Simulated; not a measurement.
**Geometry relaxation, with input and output: GaN (part 1 of 2)**

GaN (4 atoms in the cell), computed with DFT PBE, scalar-relativistic, plane waves, PAW, no spin polarisation.

The structure derives from an entry of the Crystallography Open Database. It belongs to a series of runs on one base structure; here: relaxed at 3 GPa.

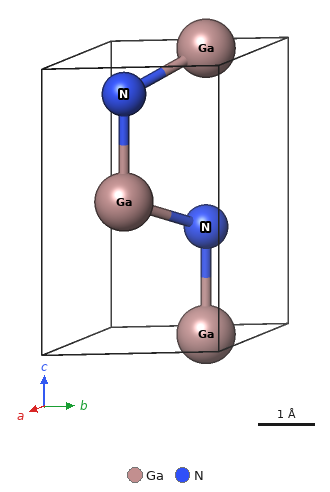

**Figure 1.** The structure as given in the input (ball-and-stick view of the cell of the calculation, seen slightly off an axis). Near neighbours in the crystal (not all of them lie inside the picture): Ga has 4 N at 1.97 to 1.98 Å; N has 4 Ga at 1.97 to 1.98 Å.

### Input
```yaml
crystal:
  lattice:
    - [3.2183866919, 0.0, 0.0]
    - [-1.609193346, 2.7872046344, 0.0]
    - [0.0, 0.0, 5.2432255877]
  atoms:
    - { symbol: Ga, position: [0.3333333333, 0.6666666667, -0.0008633682] }
    - { symbol: Ga, position: [0.6666666667, 0.3333333333, 0.4991366318] }
    - { symbol: "N", position: [0.3333333333, 0.6666666667, 0.3758633682] }
    - { symbol: "N", position: [0.6666666667, 0.3333333333, 0.8758633682] }
basis:
  ecutwfc: 420
kpoints:
  mp_grid: { grid: [12, 12, 6] }
hamiltonian:
  xc: pbe
scf:
  occupations: { method: fixed }
output:
  forces: true
  stress: true
  eigenvalues: true
  write_density: true
  write_potential: true
  elf: true
  volumetric_format: npy
relax:
  adjacent_minimum: "off"
  f_tol: 0.001
  max_steps: 60
  cell: { stress_tol: 0.02, p_target: 3.0 }
```

Run on 1 thread of AMD EPYC (Zen 5), 32 GiB of memory available, shared host.

Launched with:
```bash
dft run input.yaml --threads 1 --pin off --max-ram 3072MiB --backend cpu --events-out ev --progress --plain --runs-dir out
```

### The program's output
```
Engine: dft, x86_64-unknown-linux-gnu
Pseudopotentials: kind: paw
Pseudopotential: Ga, paw, valence charge 13, recommended cutoff 420 eV (normal), Ga.paw
Pseudopotential: N, paw, valence charge 5, recommended cutoff 420 eV (normal), N.paw
Functional definition: PBE
  parameter kappa = 0.804
  parameter beta = 0.06672455060314922
  exchange = pbe_x(kappa = kappa, mu = beta*pi^2/3)
  correlation = pbe_c(beta = beta)
Crystal: 4 atoms, lattice volume = 47.033 Å³
Basis set: ecut = 420 eV, 941 PW (Γ), exchange–correlation on 48×48×72 points (8 copies of the dense FFT grid, shifted against one another)
Bands: 22, of which v1, the nominal top of the filled ones, is band 18 counted from 1 (17 counted from 0)
Symmetry: 12 space group operations
Space group: P63mc (ITA 186), of the structure as read, at distance tolerance 3.6e-5 Å
k-points: 76 of 864 (time reversal used)
Non-local potential: Ga, projectors of the file, l = 0: 2, l = 1: 2, l = 2: 3, l = 3: 1
Non-local potential: N, projectors of the file, l = 0: 2, l = 1: 2, l = 2: 1
PAW form: soft (Blöchl's): semilocal exchange-correlation on the pseudo side does not see the compensation charge
PAW one-centre angular grid: Ga, 590 points (default); XC on 64 Gauss nodes
PAW one-centre angular grid: N, 110 points (default); XC on 64 Gauss nodes
Initial density: superposition of atomic densities (neutral atoms: chi_scale 0, normalization atom), corrected by the library's trained network
Initial wavefunctions: pseudopotential atomic-orbital guess
Functional: x = pbe(κ = 0.804, μ = 0.2195149727645171), c = pbe(β = 0.06672455060314922)
SCF iter   1: F=—  HF=-8335.836855 eV  |F-HF|=—  |Δ(HF+E_count)|=         —  Δρ=8.79e-4  dr2=2.51e-4  ethr=1.77e-3  ⟨swp⟩=4.1  Hψ=5866  notcnv=0  defer=62
preconditioner: auto → Resta (q_TF=auto, 2.609 Å⁻¹)  ε∞=4.9  [insulator: Δε(μ)=1.703 eV  Ē_g=16.379 eV  n_scr=22 (ndim 8)  ℏωp=32.5 eV  f_vac=0.011  ε∞_Penn≈4.9]
SCF iter   2: F=—  HF=-8335.837404 eV  |F-HF|=—  |Δ(HF+E_count)|=   5.49e-4  Δρ=3.94e-4  dr2=3.00e-5  ethr=6.96e-7  ⟨swp⟩=2.0  Hψ=3794  notcnv=0  defer=149
SCF iter   3: F=—  HF=-8335.837524 eV  |F-HF|=—  |Δ(HF+E_count)|=   1.21e-4  Δρ=1.90e-4  dr2=8.00e-6  ethr=8.34e-8  ⟨swp⟩=2.0  Hψ=2930  notcnv=0  defer=36
SCF iter   4: F=—  HF=-8335.837554 eV  |F-HF|=—  |Δ(HF+E_count)|=   3.00e-5  Δρ=6.07e-5  dr2=1.30e-6  ethr=2.22e-8  ⟨swp⟩=2.0  Hψ=3001  notcnv=0  defer=147
SCF iter   5: F=—  HF=-8335.837558 eV  |F-HF|=—  |Δ(HF+E_count)|=   3.12e-6  Δρ=2.09e-5  dr2=1.10e-7  ethr=3.61e-9  ⟨swp⟩=2.0  Hψ=3038  notcnv=0  defer=148
SCF iter   6: F=-8335.837558 eV  HF=-8335.837558 eV  |F-HF|=2.49e-9  |Δ(HF+E_count)|=   2.86e-7  Δρ=4.79e-6  dr2=9.03e-9  ethr=2.78e-10  ⟨swp⟩=9.4  Hψ=11643  notcnv=0
SCF 1 converged in 6 iterations: F = -8335.837558 eV  dr2 = 9.03e-9
  greatest PAW one-centre occupation: 0.995 electrons in one spin orbital (limit 2), on the Ga atom at site 0 (counted from 0), in its partial waves of l = 2
relax step   1: F+E_penalty+E_count = -8335.83755781 eV  Δ(F+E_penalty+E_count) = +0.000e0 eV  max|allowed force component| = 3.181e-5 eV/Å  Δτ_max = 0.0000 Å  P = +0.001 GPa  Ω = 47.033 Å³  (6 SCF iters, dr2 threshold 1.00e-7 eV, accepted)
Crystal: 4 atoms, lattice volume = 46.548 Å³
Initial density: handed on by an earlier stage of this run
Initial wavefunctions: those handed on with the density
iter 1 solved again at ethr=5.45e-6 eV; its pass at ethr=3.10e-3 eV (dr2=1.96e-3 eV) is discarded
SCF iter   1: F=—  HF=-8335.836754 eV  |F-HF|=—  |Δ(HF+E_count)|=         —  Δρ=1.95e-3  dr2=2.00e-3  ethr=5.45e-6  ⟨swp⟩=2.2  Hψ=7573  notcnv=0  defer=147
preconditioner: auto → Resta (q_TF=auto, 2.614 Å⁻¹)  ε∞=4.9  [insulator: Δε(μ)=1.794 eV  Ē_g=16.455 eV  n_scr=22 (ndim 8)  ℏωp=32.7 eV  f_vac=0.010  ε∞_Penn≈4.9]
SCF iter   2: F=—  HF=-8335.836228 eV  |F-HF|=—  |Δ(HF+E_count)|=   5.26e-4  Δρ=4.18e-4  dr2=8.53e-5  ethr=5.45e-6  ⟨swp⟩=2.0  Hψ=2283  notcnv=0  defer=147
SCF iter   3: F=—  HF=-8335.836240 eV  |F-HF|=—  |Δ(HF+E_count)|=   1.25e-5  Δρ=2.51e-4  dr2=2.68e-5  ethr=2.37e-7  ⟨swp⟩=1.1  Hψ=1761  notcnv=0
SCF iter   4: F=—  HF=-8335.836250 eV  |F-HF|=—  |Δ(HF+E_count)|=   1.00e-5  Δρ=5.79e-5  dr2=1.44e-6  ethr=7.44e-8  ⟨swp⟩=3.0  Hψ=3264  notcnv=0  defer=1
SCF iter   5: F=-8335.836250 eV  HF=-8335.836250 eV  |F-HF|=3.79e-7  |Δ(HF+E_count)|=   6.22e-7  Δρ=2.91e-5  dr2=2.46e-7  ethr=1.11e-9  ⟨swp⟩=10.1  Hψ=14726  notcnv=0
SCF 2 converged in 5 iterations: F = -8335.836250 eV  dr2 = 2.46e-7
  greatest PAW one-centre occupation: 0.995 electrons in one spin orbital (limit 2), on the Ga atom at site 1 (counted from 0), in its partial waves of l = 2
relax step   2: F+E_penalty+E_count = -8335.83625003 eV  Δ(F+E_penalty+E_count) = +1.308e-3 eV  max|allowed force component| = 1.510e-3 eV/Å  Δτ_max = 0.0001 Å  P = +1.875 GPa  Ω = 46.548 Å³  energy of the carried Pulay correction = +1.511e-3 eV  (5 SCF iters, dr2 threshold 4.00e-7 eV, accepted)
Crystal: 4 atoms, lattice volume = 46.260 Å³
Basis set: ecut = 420 eV, 917 PW (Γ), exchange–correlation on 48×48×72 points (8 copies of the dense FFT grid, shifted against one another)
iter 1 solved again at ethr=1.97e-6 eV; its pass at ethr=3.10e-3 eV (dr2=7.08e-4 eV) is discarded
SCF iter   1: F=—  HF=-8335.832940 eV  |F-HF|=—  |Δ(HF+E_count)|=         —  Δρ=1.18e-3  dr2=7.21e-4  ethr=1.97e-6  ⟨swp⟩=2.4  Hψ=7526  notcnv=0  defer=148
preconditioner: auto → Resta (q_TF=auto, 2.617 Å⁻¹)  ε∞=4.9  [insulator: Δε(μ)=1.828 eV  Ē_g=16.497 eV  n_scr=22 (ndim 8)  ℏωp=32.8 eV  f_vac=0.010  ε∞_Penn≈4.9]
SCF iter   2: F=—  HF=-8335.832752 eV  |F-HF|=—  |Δ(HF+E_count)|=   1.88e-4  Δρ=2.52e-4  dr2=3.25e-5  ethr=1.97e-6  ⟨swp⟩=2.0  Hψ=2261  notcnv=0  defer=141
SCF iter   3: F=—  HF=-8335.832759 eV  |F-HF|=—  |Δ(HF+E_count)|=   6.65e-6  Δρ=1.53e-4  dr2=1.04e-5  ethr=9.02e-8  ⟨swp⟩=1.1  Hψ=1815  notcnv=0
SCF iter   4: F=—  HF=-8335.832763 eV  |F-HF|=—  |Δ(HF+E_count)|=   4.63e-6  Δρ=3.55e-5  dr2=5.19e-7  ethr=2.89e-8  ⟨swp⟩=2.9  Hψ=3243  notcnv=0
SCF iter   5: F=-8335.832763 eV  HF=-8335.832763 eV  |F-HF|=1.35e-7  |Δ(HF+E_count)|=   2.22e-7  Δρ=1.77e-5  dr2=8.55e-8  ethr=1.11e-9  ⟨swp⟩=10.2  Hψ=14461  notcnv=0
SCF 3 converged in 5 iterations: F = -8335.832763 eV  dr2 = 8.55e-8
relax step   3: F+E_penalty+E_count = -8335.83276329 eV  Δ(F+E_penalty+E_count) = +3.487e-3 eV  max|allowed force component| = 1.456e-3 eV/Å  Δτ_max = 0.0002 Å  P = +3.030 GPa  Ω = 46.260 Å³  energy of the carried Pulay correction = +2.411e-3 eV  (5 SCF iters, dr2 threshold 4.00e-7 eV, accepted)
Crystal: 4 atoms, lattice volume = 46.263 Å³
iter 1 solved again at ethr=2.05e-9 eV; its pass at ethr=3.10e-3 eV (dr2=7.37e-7 eV) is discarded
SCF iter   1: F=—  HF=-8335.832792 eV  |F-HF|=—  |Δ(HF+E_count)|=         —  Δρ=5.80e-5  dr2=7.95e-7  ethr=2.05e-9  ⟨swp⟩=2.8  Hψ=7598  notcnv=0
preconditioner: auto → Resta (q_TF=auto, 2.617 Å⁻¹)  ε∞=4.9  [insulator: Δε(μ)=1.819 eV  Ē_g=16.496 eV  n_scr=22 (ndim 8)  ℏωp=32.8 eV  f_vac=0.010  ε∞_Penn≈4.9]
SCF iter   2: F=—  HF=-8335.832796 eV  |F-HF|=—  |Δ(HF+E_count)|=   3.57e-6  Δρ=2.95e-5  dr2=2.27e-7  ethr=2.05e-9  ⟨swp⟩=2.0  Hψ=2998  notcnv=0
SCF iter   3: F=—  HF=-8335.832796 eV  |F-HF|=—  |Δ(HF+E_count)|=   3.90e-8  Δρ=6.11e-6  dr2=1.13e-8  ethr=6.29e-10  ⟨swp⟩=2.0  Hψ=2882  notcnv=0
SCF iter   4: F=-8335.832796 eV  HF=-8335.832796 eV  |F-HF|=4.17e-10  |Δ(HF+E_count)|=   4.36e-9  Δρ=2.59e-6  dr2=2.91e-9  ethr=1.08e-11  ⟨swp⟩=7.4  Hψ=10116  notcnv=0
SCF 4 converged in 4 iterations: F = -8335.832796 eV  dr2 = 2.91e-9
relax step   4: F+E_penalty+E_count = -8335.83279570 eV  Δ(F+E_penalty+E_count) = -3.241e-5 eV  max|allowed force component| = 5.264e-3 eV/Å  Δτ_max = 0.0003 Å  P = +3.020 GPa  Ω = 46.263 Å³  energy of the carried Pulay correction = +2.404e-3 eV  (4 SCF iters, dr2 threshold 3.88e-9 eV, rejected (line search))
Crystal: 4 atoms, lattice volume = 46.264 Å³
iter 1 solved again at ethr=1.43e-9 eV; its pass at ethr=3.10e-3 eV (dr2=5.13e-7 eV) is discarded
SCF iter   1: F=—  HF=-8335.832814 eV  |F-HF|=—  |Δ(HF+E_count)|=         —  Δρ=4.93e-5  dr2=5.45e-7  ethr=1.43e-9  ⟨swp⟩=2.5  Hψ=7359  notcnv=0
preconditioner: auto → Resta (q_TF=auto, 2.617 Å⁻¹)  ε∞=4.9  [insulator: Δε(μ)=1.820 eV  Ē_g=16.496 eV  n_scr=22 (ndim 8)  ℏωp=32.8 eV  f_vac=0.010  ε∞_Penn≈4.9]
SCF iter   2: F=—  HF=-8335.832818 eV  |F-HF|=—  |Δ(HF+E_count)|=   3.55e-6  Δρ=2.48e-5  dr2=1.48e-7  ethr=1.43e-9  ⟨swp⟩=2.0  Hψ=2997  notcnv=0
SCF iter   3: F=—  HF=-8335.832818 eV  |F-HF|=—  |Δ(HF+E_count)|=   2.35e-8  Δρ=3.91e-6  dr2=5.92e-9  ethr=4.12e-10  ⟨swp⟩=2.0  Hψ=2952  notcnv=0
SCF iter   4: F=—  HF=-8335.832818 eV  |F-HF|=—  |Δ(HF+E_count)|=  4.44e-10  Δρ=1.97e-6  dr2=1.43e-9  ethr=1.64e-11  ⟨swp⟩=2.0  Hψ=3028  notcnv=0
SCF iter   5: F=—  HF=-8335.832818 eV  |F-HF|=—  |Δ(HF+E_count)|=  4.91e-10  Δρ=7.51e-7  dr2=2.26e-10  ethr=3.96e-12  ⟨swp⟩=2.2  Hψ=2936  notcnv=0
SCF iter   6: F=—  HF=-8335.832818 eV  |F-HF|=—  |Δ(HF+E_count)|=  9.09e-12  Δρ=2.03e-7  dr2=1.56e-11  ethr=1.00e-12  ⟨swp⟩=2.0  Hψ=2072  notcnv=0
SCF iter   7: F=-8335.832818 eV  HF=-8335.832818 eV  |F-HF|=5.46e-12  |Δ(HF+E_count)|=  1.46e-11  Δρ=5.58e-8  dr2=1.42e-12  ethr=1.00e-12  ⟨swp⟩=6.1  Hψ=8337  notcnv=0
SCF 5 converged in 7 iterations: F = -8335.832818 eV  dr2 = 1.42e-12
relax step   5: F+E_penalty+E_count = -8335.83281784 eV  Δ(F+E_penalty+E_count) = -5.455e-5 eV  max|allowed force component| = 4.863e-4 eV/Å  Δτ_max = 0.0000 Å  P = +3.015 GPa  Ω = 46.264 Å³  energy of the carried Pulay correction = +2.400e-3 eV  (7 SCF iters, accepted)
Initial wavefunctions: pseudopotential atomic-orbital guess (no wavefunctions were taken with the density)
iter 1 solved again at ethr=1.94e-8 eV; its pass at ethr=3.10e-3 eV (dr2=6.98e-6 eV) is discarded
SCF iter   1: F=—  HF=-8335.830515 eV  |F-HF|=—  |Δ(HF+E_count)|=         —  Δρ=9.45e-5  dr2=6.71e-7  ethr=1.94e-8  ⟨swp⟩=3.1  Hψ=10955  notcnv=0  defer=148
preconditioner: auto → Resta (q_TF=auto, 2.617 Å⁻¹)  ε∞=4.9  [insulator: Δε(μ)=1.819 eV  Ē_g=16.496 eV  n_scr=22 (ndim 8)  ℏωp=32.8 eV  f_vac=0.011  ε∞_Penn≈4.9]
SCF iter   2: F=—  HF=-8335.830521 eV  |F-HF|=—  |Δ(HF+E_count)|=   5.72e-6  Δρ=5.25e-5  dr2=2.87e-7  ethr=1.86e-9  ⟨swp⟩=2.0  Hψ=3040  notcnv=0  defer=29
SCF iter   3: F=—  HF=-8335.830521 eV  |F-HF|=—  |Δ(HF+E_count)|=   4.35e-7  Δρ=1.50e-5  dr2=1.52e-8  ethr=7.96e-10  ⟨swp⟩=2.0  Hψ=2874  notcnv=0  defer=29
SCF iter   4: F=—  HF=-8335.830521 eV  |F-HF|=—  |Δ(HF+E_count)|=   2.62e-8  Δρ=1.88e-6  dr2=1.01e-9  ethr=4.23e-11  ⟨swp⟩=2.0  Hψ=3040  notcnv=0  defer=29
SCF iter   5: F=—  HF=-8335.830521 eV  |F-HF|=—  |Δ(HF+E_count)|=  3.64e-11  Δρ=6.13e-7  dr2=8.00e-11  ethr=2.81e-12  ⟨swp⟩=2.1  Hψ=2782  notcnv=0  defer=29
SCF iter   6: F=—  HF=-8335.830521 eV  |F-HF|=—  |Δ(HF+E_count)|=  3.15e-10  Δρ=2.14e-7  dr2=5.35e-12  ethr=1.00e-12  ⟨swp⟩=6.0  Hψ=10236  notcnv=0
SCF iter   7: F=-8335.830521 eV  HF=-8335.830521 eV  |F-HF|=1.82e-12  |Δ(HF+E_count)|=  1.09e-11  Δρ=2.04e-8  dr2=2.20e-13  ethr=1.00e-12  ⟨swp⟩=5.0  Hψ=6563  notcnv=0
SCF 6 converged in 7 iterations: F = -8335.830521 eV  dr2 = 2.20e-13
relax step   6: F+E_penalty+E_count = -8335.83052114 eV  Δ(F+E_penalty+E_count) = +2.297e-3 eV  max|allowed force component| = 4.588e-4 eV/Å  Δτ_max = 0.0000 Å  P = +2.948 GPa  Ω = 46.264 Å³  stress off target by 6.33e-2 GPa  SCF on the basis re-selected at this cell (its energy is not comparable with the rows above)  (7 SCF iters)
basis re-selected at this cell: Δ(F+E_penalty+E_count) = +2.297e-3 eV, ΔP = -0.067 GPa vs the last step (what re-selecting the basis moved, of the pressure what is left beyond the Pulay correction that the steps carried, after the strain that the cell walked since its last selection, with what the two solves' SCF thresholds leave and, on support functions, any second-order correction that the steps lacked; it is no measure of the basis error at this ecutwfc). This SCF's stress stands 6.33e-2 GPa from its target on what of the cell is left free (relax.cell.stress_tol is 2.00e-2 GPa) and its largest allowed force component is 4.59e-4 eV/Å (relax.f_tol is 1.00e-3 eV/Å): not within both, so this SCF does not close the relaxation
Crystal: 4 atoms, lattice volume = 46.252 Å³
iter 1 solved again at ethr=3.73e-9 eV; its pass at ethr=3.10e-3 eV (dr2=1.34e-6 eV) is discarded
SCF iter   1: F=—  HF=-8335.830329 eV  |F-HF|=—  |Δ(HF+E_count)|=         —  Δρ=5.14e-5  dr2=1.37e-6  ethr=3.73e-9  ⟨swp⟩=2.4  Hψ=7642  notcnv=0
preconditioner: auto → Resta (q_TF=auto, 2.617 Å⁻¹)  ε∞=4.9  [insulator: Δε(μ)=1.821 eV  Ē_g=16.497 eV  n_scr=22 (ndim 8)  ℏωp=32.8 eV  f_vac=0.011  ε∞_Penn≈4.9]
SCF iter   2: F=—  HF=-8335.830332 eV  |F-HF|=—  |Δ(HF+E_count)|=   3.34e-6  Δρ=1.09e-5  dr2=5.77e-8  ethr=3.73e-9  ⟨swp⟩=2.0  Hψ=2129  notcnv=0
SCF iter   3: F=—  HF=-8335.830332 eV  |F-HF|=—  |Δ(HF+E_count)|=   2.80e-9  Δρ=6.53e-6  dr2=1.80e-8  ethr=2.78e-11  ⟨swp⟩=7.7  Hψ=10129  notcnv=0
SCF iter   4: F=-8335.830332 eV  HF=-8335.830332 eV  |F-HF|=1.35e-9  |Δ(HF+E_count)|=   6.55e-9  Δρ=1.48e-6  dr2=9.40e-10  ethr=2.78e-11  ⟨swp⟩=6.1  Hψ=8819  notcnv=0
SCF 7 converged in 4 iterations: F = -8335.830332 eV  dr2 = 9.40e-10
relax step   7: F+E_penalty+E_count = -8335.83033194 eV  Δ(F+E_penalty+E_count) = +1.892e-4 eV  max|allowed force component| = 1.840e-5 eV/Å  Δτ_max = 0.0000 Å  P = +2.998 GPa  Ω = 46.252 Å³  energy of the carried Pulay correction = +3.895e-5 eV  (4 SCF iters, dr2 threshold 1.00e-8 eV, accepted)
iter 1 solved again at ethr=2.09e-8 eV; its pass at ethr=3.10e-3 eV (dr2=7.52e-6 eV) is discarded
SCF iter   1: F=—  HF=-8335.830291 eV  |F-HF|=—  |Δ(HF+E_count)|=         —  Δρ=2.29e-6  dr2=1.10e-9  ethr=2.09e-8  ⟨swp⟩=3.1  Hψ=10947  notcnv=0  defer=148
SCF iter   2: F=—  HF=-8335.830294 eV  |F-HF|=—  |Δ(HF+E_count)|=   3.48e-6  Δρ=1.39e-6  dr2=4.51e-10  ethr=3.05e-12  ⟨swp⟩=3.0  Hψ=3370  notcnv=0  defer=28
SCF iter   3: F=—  HF=-8335.830294 eV  |F-HF|=—  |Δ(HF+E_count)|=  2.56e-10  Δρ=7.87e-7  dr2=1.68e-10  ethr=1.25e-12  ⟨swp⟩=2.8  Hψ=3459  notcnv=0  defer=28
SCF iter   4: F=—  HF=-8335.830294 eV  |F-HF|=—  |Δ(HF+E_count)|=  2.67e-10  Δρ=2.07e-7  dr2=1.45e-11  ethr=1.00e-12  ⟨swp⟩=2.1  Hψ=2084  notcnv=0  defer=28
SCF iter   5: F=-8335.830294 eV  HF=-8335.830294 eV  |F-HF|=5.46e-12  |Δ(HF+E_count)|=  1.64e-11  Δρ=1.02e-7  dr2=2.48e-12  ethr=1.00e-12  ⟨swp⟩=6.8  Hψ=8272  notcnv=0
SCF 8 converged in 5 iterations: F = -8335.830294 eV  dr2 = 2.48e-12
relax step   8: F+E_penalty+E_count = -8335.83029399 eV  Δ(F+E_penalty+E_count) = +3.795e-5 eV  max|allowed force component| = 2.176e-5 eV/Å  Δτ_max = 0.0000 Å  P = +2.997 GPa  Ω = 46.252 Å³  stress off target by 3.88e-3 GPa  SCF on the basis re-selected at this cell (its energy is not comparable with the rows above)  (5 SCF iters)
```

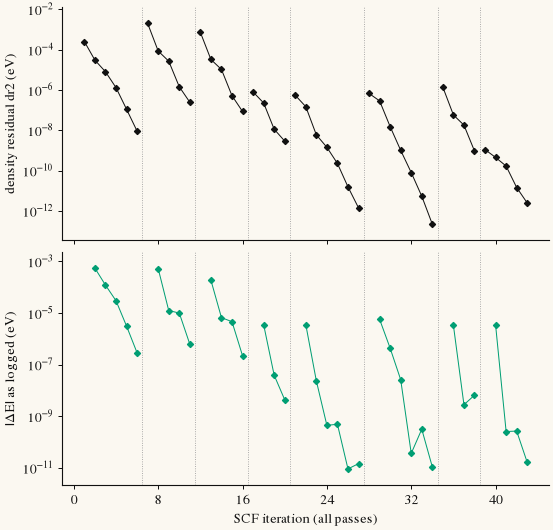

**Figure 2.** Convergence of the self-consistent field: density residual dr2 and size of the energy change against the SCF iteration. The dotted lines part the SCF passes of the relaxation: geometry steps, rejected trials and re-solves on a re-selected basis. The 8 passes take 4 to 7 iterations each, 43 in all.

Timing: the PBE cell relaxation behind this (4 atoms in its input) needed 19 s on one thread of AMD EPYC 9R45 (Zen 5). The machine was shared with other jobs. The program was a development build.
